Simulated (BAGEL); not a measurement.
# B3LYP/6-31G(d) (density fitting with cc-pvqz-jkfit, spherical functions) run of C5H6 (Cyclopropylacetylene)

Aim: the energy change on altering one bond length of C5H6 (Cyclopropylacetylene) at B3LYP/6-31G* (density fitting with cc-pvqz-jkfit, spherical functions), from 2 runs. 

The results are computed with BAGEL 1.2.2.

1 further run of the same task is left out (set aside as unsound or not needed). Runs told in other sessions of the task aren't counted.

**Experimental background.**

From NIST CCCBDB, for the gas: dipole moment 0.89 D.

The results are compared with them further down.

**1. The structure to begin with**

The species is C5H6 (11 atoms), meant as a singlet with charge 0. SMILES: `C#CC1CC1`. The coordinates come from a PBE0-D4/def2-TZVP relaxation.

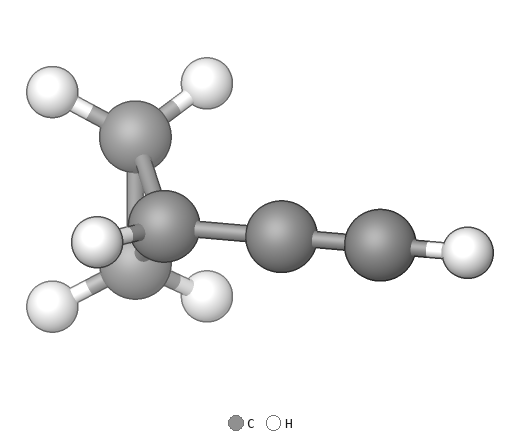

Viewed from a chosen angle; carbon grey, hydrogen white.

**2. A single-point energy at B3LYP/6-31G(d) (density fitting with cc-pvqz-jkfit, spherical functions)**

File input.json:

```json
{ "bagel" : [

{
  "title" : "molecule",
  "basis" : "6-31gs.json",
  "df_basis" : "cc-pvqz-jkfit",
  "angstrom" : "true",
  "geometry" : [
    { "atom" : "C", "xyz" : [      -0.880050,       2.330670,       0.192200 ] },
    { "atom" : "C", "xyz" : [      -0.254180,       1.307990,       0.273320 ] },
    { "atom" : "C", "xyz" : [       0.486500,       0.087680,       0.365950 ] },
    { "atom" : "C", "xyz" : [      -0.242610,      -1.233110,       0.349850 ] },
    { "atom" : "C", "xyz" : [       0.570800,      -0.827780,      -0.830320 ] },
    { "atom" : "H", "xyz" : [      -1.432660,       3.237020,       0.121880 ] },
    { "atom" : "H", "xyz" : [       1.369910,       0.139390,       0.993060 ] },
    { "atom" : "H", "xyz" : [       0.137270,      -2.012830,       0.997560 ] },
    { "atom" : "H", "xyz" : [      -1.320260,      -1.192890,       0.263260 ] },
    { "atom" : "H", "xyz" : [       1.516390,      -1.325460,      -1.003400 ] },
    { "atom" : "H", "xyz" : [       0.048890,      -0.510660,      -1.723360 ] }
  ]
},

{
  "title" : "ks",
  "xc_func" : "b3lyp"
},

{
  "title" : "print",
  "file" : "orbitals.molden",
  "orbitals" : "true"
}

]}
```

The basis set 6-31G* is read from a file made from the Basis Set Exchange's data (not shown).

The run is started by

```console
BAGEL_NUM_THREADS=1 BAGEL input.json > input.out
```

The program printed:

```text
* using 1 threads per process

  ===============================================================
  ===============================================================

  *** Geometry ***

  { "atom" : "C", "xyz" : [     -1.663053,      4.404328,      0.363205 ] },
  { "atom" : "C", "xyz" : [     -0.480331,      2.471743,      0.516500 ] },
  { "atom" : "C", "xyz" : [      0.919352,      0.165691,      0.691545 ] },
  { "atom" : "C", "xyz" : [     -0.458466,     -2.330240,      0.661121 ] },
  { "atom" : "C", "xyz" : [      1.078656,     -1.564277,     -1.569077 ] },
  { "atom" : "H", "xyz" : [     -2.707335,      6.117081,      0.230320 ] },
  { "atom" : "H", "xyz" : [      2.588755,      0.263409,      1.876611 ] },
  { "atom" : "H", "xyz" : [      0.259403,     -3.803697,      1.885115 ] },
  { "atom" : "H", "xyz" : [     -2.494930,     -2.254235,      0.497489 ] },
  { "atom" : "H", "xyz" : [      2.865562,     -2.504756,     -1.896151 ] },
  { "atom" : "H", "xyz" : [      0.092389,     -0.965008,     -3.256678 ] },

  Number of auxiliary basis functions:      836

  Since a DF basis is specified, we compute 2- and 3-index integrals:
    o Being stored without compression. Storage requirement is 0.045 GB

  Number of basis functions:       82
  Number of electrons      :       36

    * METHOD: MOLECULE                             0.85

  *** Kohn-Sham DFT ***

    * Removing 21881 points whose weight is below 1.00e-10
    * Grid points: 142085

  === Nuclear Repulsion ===
   148.0693349678

       - DIIS with orbital gradients will be used.

  === KS iteration (b3lyp / 6-31gs.json) ===
      0       -157.58688732          0.17171379           0.50
      1       -139.96590873          0.15114971           0.48
      2       -150.30164073          0.18836900           0.48
      3       -182.89610902          0.10507132           0.50
      4       -182.78784941          0.09792964           0.52
      5       -191.08266344          0.07316945           0.49
      6       -193.88560843          0.01749402           0.48
      7       -193.95801343          0.01266865           0.49
      8       -193.98267277          0.01051473           0.48
      9       -194.02627354          0.00373840           0.48
     10       -194.03209893          0.00028472           0.49
     11       -194.03213485          0.00009646           0.48
     12       -194.03213857          0.00002963           0.50
     13       -194.03213894          0.00000568           0.47
     14       -194.03213895          0.00000203           0.49
     15       -194.03213895          0.00000213           0.47
     16       -194.03213896          0.00000021           0.47
     17       -194.03213896          0.00000008           0.48
     18       -194.03213896          0.00000002           0.50
     19       -194.03213896          0.00000000           0.48
    * SCF iteration converged.

    * Permanent dipole moment:
           (   -0.106478,     0.311396,     0.033366) a.u.

    * METHOD: KS                                  10.68

    * METHOD: PRINT                                0.02

  ===============================================================
```

Wall time 12 s (1 thread of Arm Neoverse V1, shared host); peak memory 0.54 GiB.

**3. The distorted shape**

File job.json:

```json
{ "bagel": [

{
  "title": "molecule",
  "basis": "6-31gs.json",
  "df_basis": "cc-pvqz-jkfit",
  "angstrom": true,
  "geometry": [
    { "atom": "C", "xyz": [   -1.472590,    3.306911,    0.118097 ] },
    { "atom": "C", "xyz": [   -0.846720,    2.284231,    0.199217 ] },
    { "atom": "C", "xyz": [    0.486500,    0.087680,    0.365950 ] },
    { "atom": "C", "xyz": [   -0.242610,   -1.233110,    0.349850 ] },
    { "atom": "C", "xyz": [    0.570800,   -0.827780,   -0.830320 ] },
    { "atom": "H", "xyz": [   -2.025200,    4.213261,    0.047777 ] },
    { "atom": "H", "xyz": [    1.369910,    0.139390,    0.993060 ] },
    { "atom": "H", "xyz": [    0.137270,   -2.012830,    0.997560 ] },
    { "atom": "H", "xyz": [   -1.320260,   -1.192890,    0.263260 ] },
    { "atom": "H", "xyz": [    1.516390,   -1.325460,   -1.003400 ] },
    { "atom": "H", "xyz": [    0.048890,   -0.510660,   -1.723360 ] }
  ]
},
{
  "title": "ks",
  "xc_func": "b3lyp"
},
{
  "title": "print",
  "file": "orbitals.molden",
  "orbitals": true
}

]}
```

The basis set 6-31G* is read from a file made from the Basis Set Exchange's data (not shown).

The run is started by

```console
BAGEL_NUM_THREADS=1 BAGEL job.json > job.out
```

The program printed:

```text
* using 1 threads per process

  ===============================================================
  ===============================================================

  *** Geometry ***

  { "atom" : "C", "xyz" : [     -2.782792,      6.249156,      0.223171 ] },
  { "atom" : "C", "xyz" : [     -1.600069,      4.316571,      0.376466 ] },
  { "atom" : "C", "xyz" : [      0.919352,      0.165691,      0.691545 ] },
  { "atom" : "C", "xyz" : [     -0.458466,     -2.330240,      0.661121 ] },
  { "atom" : "C", "xyz" : [      1.078656,     -1.564277,     -1.569077 ] },
  { "atom" : "H", "xyz" : [     -3.827073,      7.961909,      0.090285 ] },
  { "atom" : "H", "xyz" : [      2.588755,      0.263409,      1.876611 ] },
  { "atom" : "H", "xyz" : [      0.259403,     -3.803697,      1.885115 ] },
  { "atom" : "H", "xyz" : [     -2.494930,     -2.254235,      0.497489 ] },
  { "atom" : "H", "xyz" : [      2.865562,     -2.504756,     -1.896151 ] },
  { "atom" : "H", "xyz" : [      0.092389,     -0.965008,     -3.256678 ] },

  Number of auxiliary basis functions:      836

  Since a DF basis is specified, we compute 2- and 3-index integrals:
    o Being stored without compression. Storage requirement is 0.045 GB

  Number of basis functions:       82
  Number of electrons      :       36

    * METHOD: MOLECULE                             0.88

  *** Kohn-Sham DFT ***

    * Removing 20180 points whose weight is below 1.00e-10
    * Grid points: 143786

  === Nuclear Repulsion ===
   130.2812654056

       - DIIS with orbital gradients will be used.

  === KS iteration (b3lyp / 6-31gs.json) ===
      0       -147.86702436          0.14849688           0.55
      1       -102.23516630          0.10765496           0.53
      2        -95.78710958          0.18277237           0.52
      3       -153.39139316          0.13827653           0.51
      4       -157.18135955          0.13012584           0.52
      5       -157.18627000          0.12785304           0.52
      6       -159.06114153          0.12338934           0.51
      7        -78.09124804          0.13169740           0.51
      8       -169.53340279          0.08901122           0.51
      9       -191.22265082          0.06874541           0.52
[... 17 lines of this table left out ...]
     27       -193.85650550          0.00000007           0.51
     28       -193.85650550          0.00000003           0.50
     29       -193.85650550          0.00000002           0.51
     30       -193.85650550          0.00000001           0.52
    * SCF iteration converged.

    * Permanent dipole moment:
           (   -0.526051,     1.325145,     0.091547) a.u.

    * METHOD: KS                                  17.00

    * METHOD: PRINT                                0.02

  ===============================================================
```

Wall time 18 s (1 thread of Arm Neoverse V1, shared host); peak memory 0.54 GiB.

**4. Summary of results**

Level: B3LYP/6-31G* (density fitting with cc-pvqz-jkfit, spherical functions).

| quantity | value |
| --- | --- |
| first shape: total energy | -194.03214 Eh |
| first shape: dipole moment | 0.84 D |
| first shape: HOMO energy | -6.57 eV |
| first shape: LUMO energy | 1.44 eV |
| first shape: HOMO–LUMO gap | 8.01 eV |
| distorted shape: total energy | -193.85651 Eh |
| distorted shape: dipole moment | 3.63 D |
| distorted shape: HOMO energy | -6.64 eV |
| distorted shape: LUMO energy | -3.30 eV |
| distorted shape: HOMO–LUMO gap | 3.34 eV |
| energy change with the C2–C3 bond stretched from 1.431 to 2.575 Å | 4.779 eV |

**Reading.** One bond (distorted shape) is far stretched, which a spin-restricted single reference describes badly; a broken-symmetry solution may lie lower. With the C2–C3 bond stretched from 1.431 to 2.575 Å the energy rises by 4.78 eV (110 kcal/mol). The first shape isn't relaxed at this level, so the change isn't measured from a minimum. A restricted reference can't describe the breaking bond well at this length. The measured dipole moment is 0.89 D (NIST CCCBDB); the computed value is 0.05 D (6 %) too low.
